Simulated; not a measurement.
**MnCrB₂: single-point calculation**

The run: single-point calculation of MnCrB₂ (Amm2, 4 atoms in the cell). Method and program: DFT PBEsol, scalar-relativistic, plane waves, PAW, spin-polarised.

The structure derives from a Materials Project entry. Figures and captions count atoms from 1; the log counts them from 0 in places.

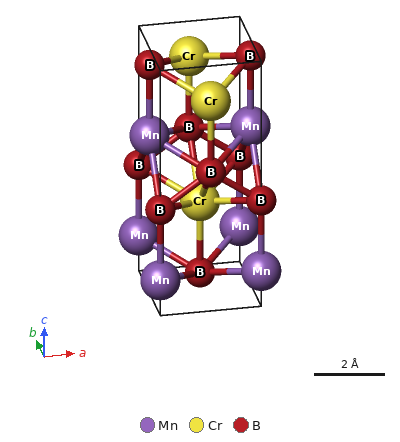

Fig. 1: The input geometry (ball-and-stick view of the cell 2 times as large as that of the calculation, set on its symmetry axes, seen at an oblique angle). An atom can appear more than once, as a periodic image. Near neighbours in the periodic cell (some may lie outside the picture): Mn has 7 B at 2.21 to 2.27 Å; Cr has 7 B at 2.21 to 2.30 Å; B has 2 B at 1.83 Å, 3 Cr at 2.24 to 2.30 Å and 4 Mn at 2.21 Å; B has 2 B at 1.83 Å, 4 Cr at 2.21 Å and 3 Mn at 2.26 to 2.27 Å.

Results in brief

- outcome: converged
- space group (tolerance 0.01 Å): Amm2 (38)
- electrons treated: 35
- free energy: −7525.1675 eV
- Fermi energy: 16.489 eV
- gap on the k-point mesh: none (metallic)
- net moment of the cell: 2.25 μB
- integrated absolute moment: 2.51 μB
- pressure: −23.12 GPa
- largest force (length of the vector): 0.432 eV/Å
- hardware: 2 threads of Intel Xeon @ 2.50GHz (Skylake/Cascade Lake), 189 GiB of memory available, shared host
- wall time: 2.2 min (CPU time 4.3 min)
- peak memory: 0.78 GiB

The cell is under a tension of 23 GPa at this level, so it is not at its equilibrium volume.

Input file
```yaml
crystal:
  lattice:
    - [-2.988677247, 0.0, 0.0]
    - [0.0, -3.0267994183, 0.0]
    - [0.0, 1.5133997091, 3.9501260011]
  atoms:
    - { symbol: Mn, position: [0.0, 0.14455553, 0.28911106], spin: 1.63 }
    - { symbol: Cr, position: [0.5, 0.85706827, 0.71413654], spin: 0.26 }
    - { symbol: B, position: [0.5, 0.56624263, 0.13248526], spin: -0.03 }
    - { symbol: B, position: [0.0, 0.43213257, 0.86426514], spin: -0.02 }
magnetization:
  spin_polarized: true
basis:
  ecutwfc: 420
  fft_grid_basis: typed
kpoints:
  mp_grid: { grid: [12, 12, 12] }
hamiltonian:
  xc: pbesol
  pseudopotentials: { kind: paw }
scf:
  occupations: { method: gaussian, width: 0.05 }
output:
  forces: true
  stress: true
  eigenvalues: true
  bader: true
  write_density: true
  volumetric_format: npy
  populations: true
  elf: true
```

Command:
```bash
dft run input.yaml --threads 2 --pin off --max-ram 4096MiB --backend cpu --events-out ev --progress --plain --runs-dir out
```

What the program printed
```
Engine: dft, x86_64-unknown-linux-gnu
Pseudopotentials: kind: paw
Pseudopotential: Mn, paw, valence charge 15, recommended cutoff 420 eV (normal), Mn.paw
Pseudopotential: Cr, paw, valence charge 14, recommended cutoff 420 eV (normal), Cr.paw
Pseudopotential: B, paw, valence charge 3, recommended cutoff 420 eV (normal), B.paw
Functional definition: PBEsol
  exchange = pbesol_x
  correlation = pbesol_c
Crystal: 4 atoms, lattice volume = 35.733 Å³
Basis set: ecut = 420 eV, 685 PW (Γ), exchange–correlation on 40×48×60 points (8 copies of the dense FFT grid, shifted against one another)
Bands: 23, of which v1, the nominal top of the filled ones, is band 18 counted from 1 (17 counted from 0)
Symmetry: 4 space group operations
Space group: Amm2 (ITA 38), of the structure as read, at distance tolerance 3.3e-5 Å
Magnetic group: BNS 38.187 (UNI 285), of the structure as read, at distance tolerance 3.3e-5 Å
k-points: 301 of 1728 (time reversal used)
Non-local potential: Mn, projectors of the file, l = 0: 3, l = 1: 2, l = 2: 3, l = 3: 1
Non-local potential: Cr, projectors of the file, l = 0: 3, l = 1: 2, l = 2: 3, l = 3: 1
Non-local potential: B, projectors of the file, l = 0: 2, l = 1: 2, l = 2: 1
PAW form: soft (Blöchl's): semilocal exchange-correlation on the pseudo side does not see the compensation charge
PAW frozen core: Mn, regenerated for the run's functional, and the local potential with it (the file was generated under x = pbe(κ = 0.804, μ = 0.2195149727645171), c = pbe(β = 0.06672455060314922))
PAW frozen core: Cr, regenerated for the run's functional, and the local potential with it (the file was generated under x = pbe(κ = 0.804, μ = 0.2195149727645171), c = pbe(β = 0.06672455060314922))
PAW frozen core: B, regenerated for the run's functional, and the local potential with it (the file was generated under x = pbe(κ = 0.804, μ = 0.2195149727645171), c = pbe(β = 0.06672455060314922))
PAW one-centre angular grid: Mn, 590 points (default); XC on 64 Gauss nodes
PAW one-centre angular grid: Cr, 590 points (default); XC on 64 Gauss nodes
PAW one-centre angular grid: B, 110 points (default); XC on 64 Gauss nodes
Initial density: superposition of atomic densities (chi_scale 0.1, normalization cell)
Starting moments: Σ|m| = 1.94 μB on 4 of 4 sites
Initial wavefunctions: pseudopotential atomic-orbital guess
Functional: x = pbesol(κ = 0.804, μ = 0.12345679012345678), c = pbesol(β = 0.046)
SCF iter   1: F=—  HF=-7514.933579 eV  |F-HF|=—  |Δ(HF+E_count)|=         —  Δρ=1.08e-1 (↑1.08e-1 ↓9.54e-2)  dr2=1.65e1  dr2_m=7.13e-2  M=1.524 μB ∫|m|=1.612 μB  β_m=0.30  ethr=3.10e-3  ⟨swp⟩=5.1  Hψ=50917  notcnv=0
Mixer restart at iter 1: flushing history
preconditioner: auto → Kerker (q_TF=auto, 2.719 Å⁻¹)  [metal: Δε(μ)=0.004 eV  Ē_g=7.146 eV  σ=0.050 eV  W_gap=0.04  n_scr=12 (ndim 8)  ℏωp=27.1 eV  f_vac=0.000  D(μ)=2.86/eV (n_scr^D=34)]
spin=Collinear: Kerker preconditioning applied to the charge; magnetization (m = ρ↑ − ρ↓) channel mixes plain (no charge-response kernel on spin).
SCF iter   2: F=—  HF=-7519.939539 eV  |F-HF|=—  |Δ(HF+E_count)|=    5.01e0  Δρ=5.22e-2 (↑5.02e-2 ↓5.22e-2)  dr2=4.36e0  dr2_m=1.63e-1  M=1.874 μB ∫|m|=1.994 μB  β_m=0.41  ethr=3.10e-3  ⟨swp⟩=3.0  Hψ=33806  notcnv=0  defer=478
SCF iter   3: F=—  HF=-7524.407896 eV  |F-HF|=—  |Δ(HF+E_count)|=    4.47e0  Δρ=2.37e-2 (↑2.37e-2 ↓2.23e-2)  dr2=4.97e-1  dr2_m=9.15e-2  M=2.075 μB ∫|m|=2.244 μB  β_m=0.62  ethr=3.10e-3  ⟨swp⟩=3.2  Hψ=28364  notcnv=0  defer=476
SCF iter   4: F=—  HF=-7525.140574 eV  |F-HF|=—  |Δ(HF+E_count)|=   7.33e-1  Δρ=1.50e-2 (↑1.50e-2 ↓5.13e-3)  dr2=9.43e-2  dr2_m=2.33e-2  M=2.179 μB ∫|m|=2.400 μB  β_m=0.61  ethr=1.42e-3  ⟨swp⟩=3.1  Hψ=27635  notcnv=0  defer=472
SCF iter   5: F=—  HF=-7525.123751 eV  |F-HF|=—  |Δ(HF+E_count)|=   1.68e-2  Δρ=9.21e-3 (↑9.21e-3 ↓4.07e-3)  dr2=4.76e-2  dr2_m=3.77e-3  M=2.206 μB ∫|m|=2.445 μB  β_m=0.70  ethr=2.69e-4  ⟨swp⟩=3.1  Hψ=24091  notcnv=0  defer=477
SCF iter   6: F=—  HF=-7525.165996 eV  |F-HF|=—  |Δ(HF+E_count)|=   4.22e-2  Δρ=5.03e-3 (↑5.03e-3 ↓3.35e-3)  dr2=1.43e-2  dr2_m=3.05e-3  M=2.241 μB ∫|m|=2.485 μB  β_m=0.85  ethr=1.36e-4  ⟨swp⟩=2.4  Hψ=21997  notcnv=0  defer=477
SCF iter   7: F=—  HF=-7525.167654 eV  |F-HF|=—  |Δ(HF+E_count)|=   1.66e-3  Δρ=1.83e-3 (↑1.83e-3 ↓1.16e-3)  dr2=5.60e-4  dr2_m=5.40e-4  M=2.246 μB ∫|m|=2.498 μB  β_m=0.93  ethr=4.10e-5  ⟨swp⟩=2.2  Hψ=23989  notcnv=0  defer=478
SCF iter   8: F=—  HF=-7525.167575 eV  |F-HF|=—  |Δ(HF+E_count)|=   7.93e-5  Δρ=1.25e-3 (↑1.25e-3 ↓2.26e-4)  dr2=4.37e-4  dr2_m=1.34e-4  M=2.253 μB ∫|m|=2.508 μB  β_m=0.96  ethr=1.60e-6  ⟨swp⟩=2.0  Hψ=22507  notcnv=0  defer=476
SCF iter   9: F=—  HF=-7525.167505 eV  |F-HF|=—  |Δ(HF+E_count)|=   6.99e-5  Δρ=2.01e-4 (↑2.01e-4 ↓8.44e-5)  dr2=8.33e-6  dr2_m=5.40e-6  M=2.250 μB ∫|m|=2.505 μB  β_m=0.98  ethr=1.25e-6  ⟨swp⟩=2.3  Hψ=20757  notcnv=0  defer=475
SCF iter  10: F=—  HF=-7525.167501 eV  |F-HF|=—  |Δ(HF+E_count)|=   3.60e-6  Δρ=4.37e-5 (↑4.37e-5 ↓4.14e-5)  dr2=2.17e-6  dr2_m=7.39e-8  M=2.250 μB ∫|m|=2.505 μB  β_m=0.99  ethr=2.38e-8  ⟨swp⟩=2.1  Hψ=21403  notcnv=0  defer=475
SCF iter  11: F=—  HF=-7525.167501 eV  |F-HF|=—  |Δ(HF+E_count)|=   1.02e-7  Δρ=1.36e-5 (↑6.85e-6 ↓1.36e-5)  dr2=9.09e-8  dr2_m=2.16e-8  M=2.250 μB ∫|m|=2.505 μB  β_m=1.00  ethr=6.20e-9  ⟨swp⟩=2.0  Hψ=17447  notcnv=0  defer=475
SCF iter  12: F=—  HF=-7525.167501 eV  |F-HF|=—  |Δ(HF+E_count)|=   1.92e-9  Δρ=5.18e-6 (↑5.18e-6 ↓2.28e-6)  dr2=1.78e-8  dr2_m=1.08e-9  M=2.250 μB ∫|m|=2.505 μB  β_m=0.93  ethr=2.60e-10  ⟨swp⟩=2.2  Hψ=20880  notcnv=0  defer=475
SCF iter  13: F=-7525.167501 eV  HF=-7525.167501 eV  |F-HF|=6.92e-9  |Δ(HF+E_count)|=   1.07e-9  Δρ=2.23e-6 (↑2.23e-6 ↓1.77e-6)  dr2=7.32e-9  dr2_m=3.80e-11  M=2.250 μB ∫|m|=2.505 μB  ethr=5.08e-11  ⟨swp⟩=5.3  Hψ=49655  notcnv=0
SCF 1 converged in 13 iterations: F = -7525.167501 eV  dr2 = 7.32e-9
  greatest PAW one-centre occupation: 1.000 electrons in one spin orbital (limit 2), on the Mn atom at site 0 (counted from 0), in its partial waves of l = 1
```

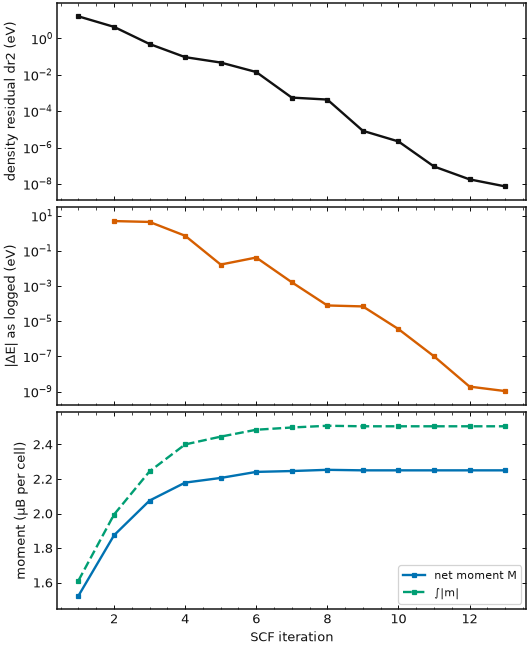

Fig. 2: Convergence of the self-consistent field: density residual dr2, size of the energy change and magnetic moment against the SCF iteration. The residual falls at every step. The net moment goes from 1.5 to 2.2 μB per cell.

```
SCF converged after 13 iterations
Magnetization: 2.2498 μB (18.6249 up, 16.3751 down)
Absolute magnetization: 2.5085 μB (∫|ρ↑−ρ↓|, with the PAW one-centre terms)
Spin contamination: 0.1150 ħ² per cell (⟨S²⟩ above its minimum at these occupations)
Per-site moments (μB) at R_I (Å): [(1.903878822990259, 0.9136857264308359), (0.2898579171667138, 0.9107853801667095), (-0.042803925661359994, 0.7556291940400104), (-0.025595772925191124, 0.7556291940400104)]
Free energy (F): -7525.167501 eV
Harris-Foulkes:  -7525.167501 eV  (|F-HF|=6.92e-9)
Internal energy: -7525.163894 eV  (E = F + TS)
E sigma→0 (E₀):  -7525.165698 eV
Entropy (-TS):   -0.003607 eV (-0.902 meV/atom)
Fermi energy:    16.488668 eV
--- Per-component energies (eV) ---
  E_band       = -345.363461
  E_kinetic    = 745.716489
  E_local      = -3271.053756  (includes V_loc(G=0)·N_el)
  E_nonlocal   = 342.049431
  E_hartree    = 1388.985907
  E_xc         = -317.600092
  E_vxc        = -401.745868  (∫ρ·V_xc dr)
  E_paw        = -2586.214953  (= ΣΔE_a)
  E_vpaw       = -538.301674  (= ΣTr[D̂ρ^β])
  E_aug_tail   = 0.000400  (compensation charges beyond the density's cutoff)
  E_ewald      = -3827.406391
  E_core_change = 0.359072  (= ΣΔE_core)
  E_smearing   = -0.003607  (= −TS)
  E_closure    = 0.000000  (closes the sum)
  Σ components = -7525.167501   (vs F -7525.167501, Δ=0.00e0)
--- Forces (eV/Å), atoms counted from 1 ---
  atom   1  Mn     0.00000000     0.00000000    -0.43156667
  atom   2  Cr    -0.00000000    -0.00000000     0.11572728
  atom   3  B     -0.00000000    -0.00000000     0.06728760
  atom   4  B      0.00000000    -0.00000000     0.24856345
  max |Σ_I F_I| component: 1.17e-5 eV/Å
--- Stress (GPa, compression-positive) ---
      -22.404248       0.000000      -0.000000
        0.000000     -22.809352       0.000000
       -0.000000       0.000000     -24.133118
  P = ⅓ Tr σ = -23.1156 GPa (-231.156 kbar)
--- Band table (eV; the first three rows and the last of 602) ---
  k-point 0 ↑: bands = ["-63.5404", "-55.2677", "-32.4451", "-32.3813", "-32.3765", "-26.7299", "-26.7077", "-26.6977", "3.6587", "9.7081", "12.6082", "12.8186", "13.0858", "13.4101", "14.3957", "15.2116", "15.3346", "15.8475", "16.2083", "16.4951", "17.2076", "19.7791", "20.5357"]
  k-point 1 ↑: bands = ["-63.5404", "-55.2677", "-32.4450", "-32.3813", "-32.3765", "-26.7299", "-26.7082", "-26.6977", "3.7075", "9.6002", "12.4922", "12.9684", "13.0996", "13.3879", "14.3626", "15.2588", "15.3197", "15.8167", "16.1728", "16.5124", "17.3135", "19.9254", "20.2692"]
  k-point 2 ↑: bands = ["-63.5404", "-55.2677", "-32.4447", "-32.3814", "-32.3764", "-26.7299", "-26.7095", "-26.6979", "3.8485", "9.2997", "12.4202", "13.0885", "13.1374", "13.3274", "14.3220", "15.2810", "15.3997", "15.7599", "16.0962", "16.5575", "17.5797", "19.7000", "20.3022"]
  k-point 300 ↓: bands = ["-61.3202", "-54.9087", "-30.3108", "-30.2781", "-30.2337", "-26.5181", "-26.4489", "-26.3356", "8.1246", "8.2524", "11.8634", "11.9231", "12.8672", "13.0233", "14.5164", "14.5328", "17.5255", "17.8108", "17.9247", "18.2343", "19.5695", "19.5935", "21.3267"]
--- Löwdin populations: 4 sites ---
  site symbol       q [e]    m [muB]
     0     Mn     14.2396     2.0860
     1     Cr     13.5108     0.3170
     2      B      3.5609    -0.0958
     3      B      3.5412    -0.0528
  spilling = 0.004215 (of n_electrons = 35.000000)
--- Bader charges: 4 sites ---
  site symbol  charge [e]  shift [e]    m [muB]
     0     Mn      0.5835     0.0029     2.0404
     1     Cr      0.7923     0.0005     0.2997
     2      B     -0.6652     0.0019    -0.0595
     3      B     -0.7105     0.0015    -0.0308
  estimated error of the sums over rays = 8.0e-4 e
```

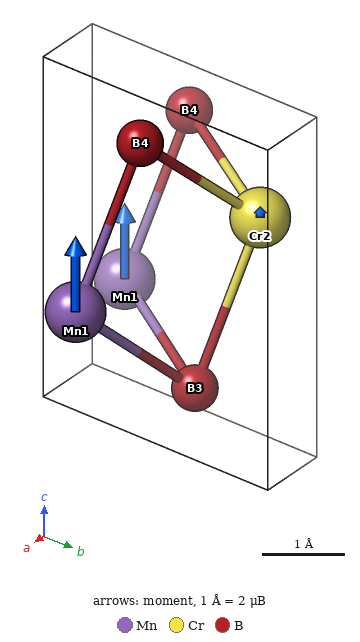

Fig. 3: Magnetic moments of the sites as blue arrows (ball-and-stick view of the cell of the calculation, seen slightly off an axis; atoms are numbered from 1 in the order of the input); small moments hardly show. The run is collinear, so the axis drawn is arbitrary. Site moments: Mn1 (1.90 μB); Cr2 (0.29 μB). They are counted near the atoms and needn't add up to the moment of the cell.

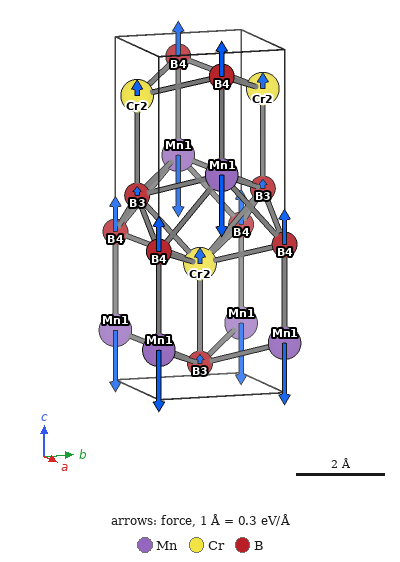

Fig. 4: Forces on the atoms as blue arrows (ball-and-stick view of the cell 2 times as large as that of the calculation, set on its symmetry axes, seen slightly off an axis; atoms are numbered from 1 in the order of the input). The largest act on Mn1 (0.43 eV/Å); B4 (0.25 eV/Å). The geometry is not a stationary point of this energy.

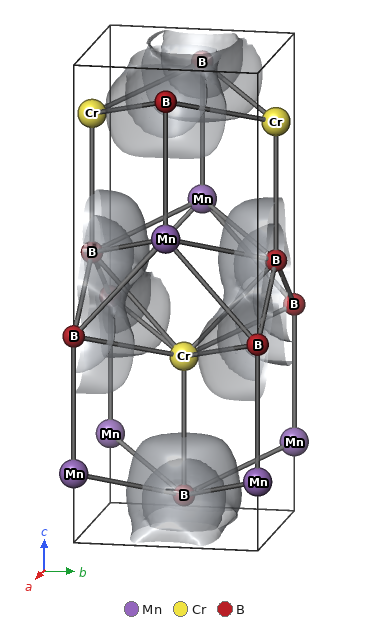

Fig. 5: Isosurface of the electron localisation function at 0.6 (grey), seen slightly off an axis. Only the valence region is drawn (cores and ρ < 0.01 e/Å³ removed). Sticks mark near contacts. The outline is the cell set on symmetry axes. Along the contacts the grid gives the following. Cr–B (2.21 Å): the ELF is about 0.30 at the midpoint. The fields are those of the smooth PAW valence density.

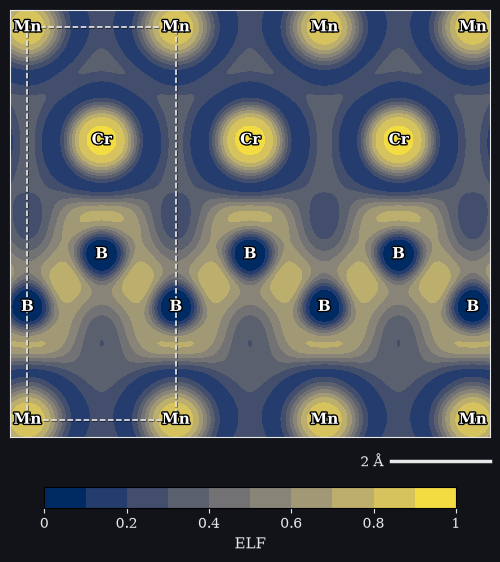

Fig. 6: ELF on the (010) plane of the conventional cell. B–B (1.83 Å): the ELF peaks at about 0.75 between the atoms (a covalent bond). Mn–B (2.27 Å): the ELF is about 0.30 at the midpoint. Cr–B (2.30 Å): the ELF is about 0.35 at the midpoint. The strong features right at Mn and Cr lie inside the PAW spheres (semicore, d or f shells) and say nothing about bonding.

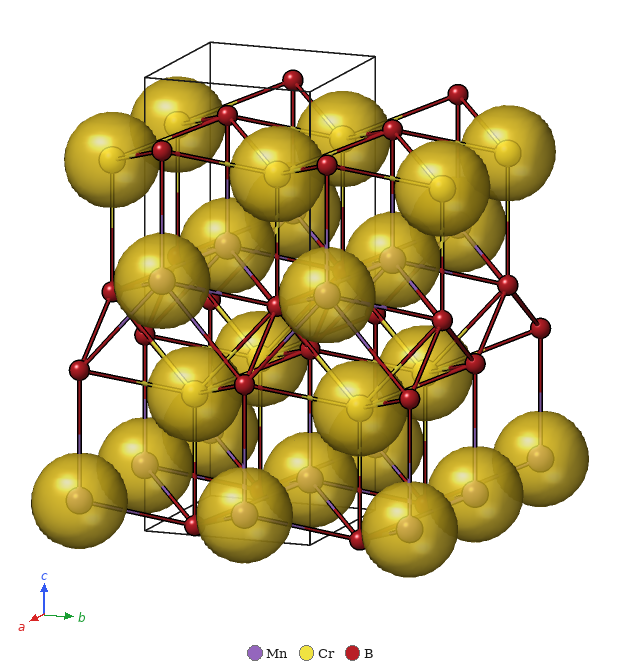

Fig. 7: Isosurface of the valence charge density (pseudo) at 1 e/Å³ (yellow), seen slightly off an axis. Sticks mark near contacts. The outline is the cell set on symmetry axes. At this value the density breaks into separate islands; it holds about 60 % of the electrons treated as valence (semicore included). It is pinched off along the B–B (1.83 Å), Cr–B (2.21 Å), Mn–B (2.22 Å) and Mn–B (2.26 Å) contacts. On the grid the lowest density along these lines, outside the cores, is 0.68 e/Å³ (B–B, 1.83 Å), 0.46 e/Å³ (Cr–B, 2.21 Å), 0.44 e/Å³ (Mn–B, 2.22 Å) and 0.42 e/Å³ (Mn–B, 2.26 Å).
